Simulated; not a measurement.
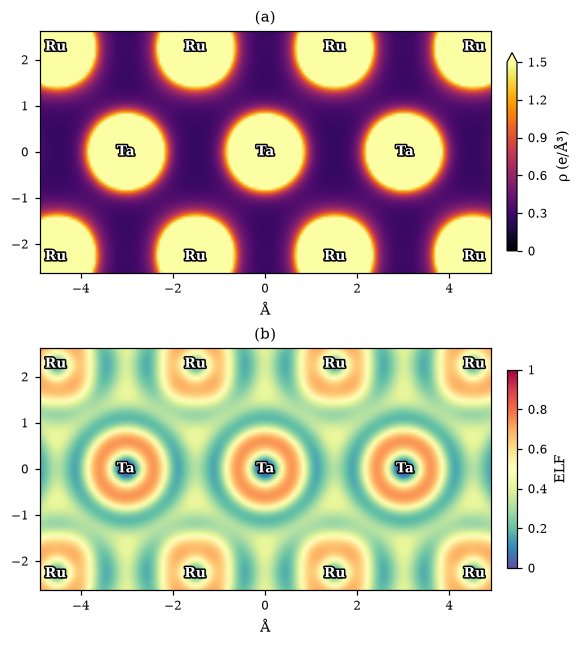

Figure 1: TaRu. (a) valence electron density; (b) electron localisation function on the (101̄) plane of the conventional cell.

Space group P4/mmm; computed without spin polarisation.

Level of theory: DFT PBE+D3(BJ), scalar-relativistic, plane waves, PAW.

Core electrons are frozen (PAW), and the valence fields are smoothed inside the atomic spheres.

Question: What does the map show?

Answer:
- The section cuts through Ta and Ru sites.
- Ta–Ru (2.73 Å): the density is about 0.37 e/Å³ at the midpoint; the ELF is about 0.30 at the midpoint.
- Ta–Ta (3.03 Å): ρ is about 0.26 e/Å³ halfway; the ELF is about 0.30 at the midpoint.
- Ru–Ru (3.03 Å): the density is about 0.28 e/Å³ at the midpoint; the ELF is about 0.35 at the midpoint.
- Between the atoms the lowest density in this plane is 0.26 e/Å³.
- The features right at Ta and Ru lie inside the PAW spheres, where the map follows smoothed inner orbitals and isn't to be read closely.

The PBE+D3(BJ) cell relaxation behind this (2 atoms in its input) took 35 s on one thread of Intel Xeon Platinum 8488C (Sapphire Rapids). The host was shared, so the time is rough. The program was a development build.
